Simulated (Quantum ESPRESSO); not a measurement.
# The band structure of LiF

Griceite (LiF) in the cubic space group Fm3̄m, with a = 4.028 Å. The bands below were calculated in Quantum ESPRESSO with the PBE functional (a plane-wave cutoff of 980 eV). Dots are the computed points. Zero is the top of the valence band.

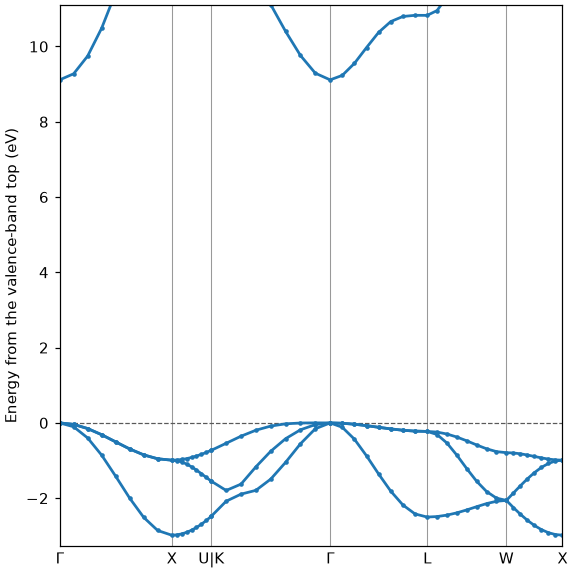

**Where on the path is the highest filled state?** Between Γ and K (about 13 % of the way from Γ).

**Where is the bottom of the conduction band?** At Γ.

**Is the gap on this path direct, and how large is it?** It is indirect, but only by 1 meV: 9.11 eV.

Gaps from PBE tend to fall short of measured ones, often by a third or more.

Measured cost of this study's runs, whether or not they are used above (Quantum ESPRESSO's pw.x, PBE, LiF, 2 atoms, cutoff 72 Ry), all on 4 MPI ranks of Arm Neoverse V1, shared host:

| run | k-mesh | wall time |
| --- | --- | --- |
| SCF | 8×8×8 | 2.1 s |
| bands at fixed density | – | 1.4 s |

Each time is that of one step. Some steps read the files of earlier runs, which need not all be listed here.

[This study's Quantum ESPRESSO runs used version 7.5.]
